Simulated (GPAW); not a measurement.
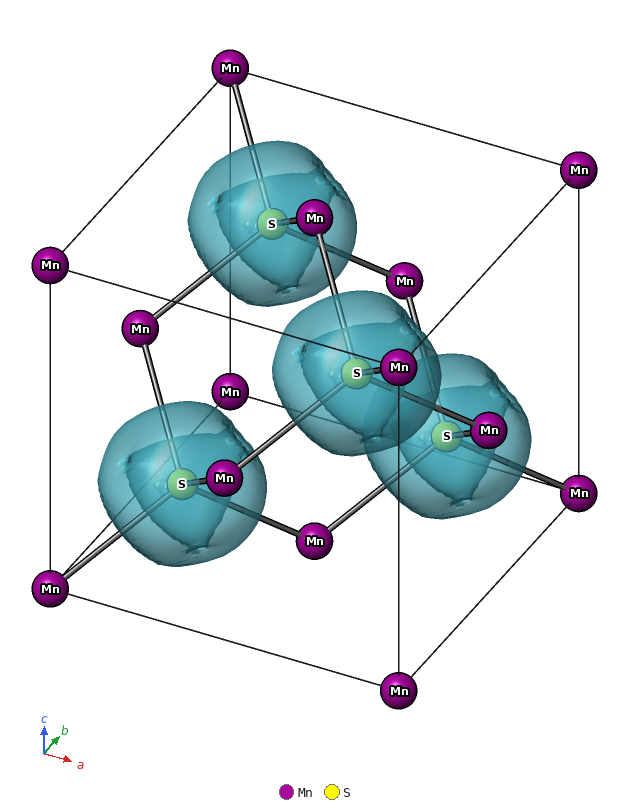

The picture shows: MnS. Isosurface of the electron localisation function at 0.7 (cyan), seen at an oblique angle. Core shells and regions of very low density are left out. Sticks mark near contacts.

Space group F-43m; a structure from a database of computed crystals, not necessarily the ambient phase; computed pressure about 4 GPa in this cell; spin-polarised.

These are results of GPAW, GPAW Kohn-Sham DFT of a periodic cell, PBE, GPAW PAW data sets (gpaw-data 1.2.1), not measurements.

Core electrons are frozen (PAW), and the valence fields are smoothed inside the atomic spheres.

Input file:

```
from ase.dft.bandgap import bandgap
from ase.io import read, write
from ase.units import Bohr, GPa
from gpaw import GPAW, PW
from gpaw.elf import elf_from_dft_calculation

atoms = read('MnS.xyz')
atoms.set_initial_magnetic_moments([4.0, 0.0])

calc = GPAW(mode=PW(600),
            xc='PBE',
            kpts={'size': (9, 9, 9), 'gamma': True},
            occupations={'name': 'methfessel-paxton', 'order': 0, 'width': 0.020999999999999998},
            nbands=21,
            convergence={'density': 1e-05, 'energy': 1e-05},
            maxiter=150,
            txt='gpaw.txt')
atoms.calc = calc
energy = atoms.get_potential_energy()
forces = atoms.get_forces()
stress = atoms.get_stress()
calc.write('gs.gpw')
write('result.traj', atoms)
print(f'Energy: {energy:.6f} eV')
print('Forces (eV/A):')
print(forces.round(4))
print('Stress (GPa):', (stress / GPa).round(3))
print('Moments:', calc.get_magnetic_moments().round(3))
print('Fermi level:', round(calc.get_fermi_level(), 4), 'eV')
print(f'Gap: {bandgap(calc)[0]:.4f} eV, direct: {bandgap(calc, direct=True)[0]:.4f} eV')

# fields on the real-space grid
write('density.cube', atoms, data=calc.get_pseudo_density() * Bohr**3)
write('potential.cube', atoms, data=calc.get_electrostatic_potential())
write('spin.cube', atoms, data=(calc.get_pseudo_density(spin=0) - calc.get_pseudo_density(spin=1)) * Bohr**3)
write('elf.cube', atoms, data=elf_from_dft_calculation(calc).data)
```

Run with:

```sh
OMP_NUM_THREADS=1 python run.py
```

Below, planes, directions and counts refer to the conventional cell (a = 4.95 Å, b = 4.95 Å, c = 4.95 Å, α = 90.00°, β = 90.00°, γ = 90.00°).

### Identify the bonds, lone pairs and shells in this picture.

The surface consists of four regions wrapped around S (the valence shell of each), counted in one cell of 8 atoms. Any copies at cell faces, edges or corners count once.

Values along the shortest contacts:
Mn–S (2.14 Å): the ELF peaks at about 0.85 in the valence shell of S, 0.8 Å from its nucleus, and is about 0.60 at the midpoint.

Timing: the PBE single point behind this (2 atoms in its input) took 1.7 min of wall time on one thread of Arm Neoverse N1. The host was shared, so the time is rough.
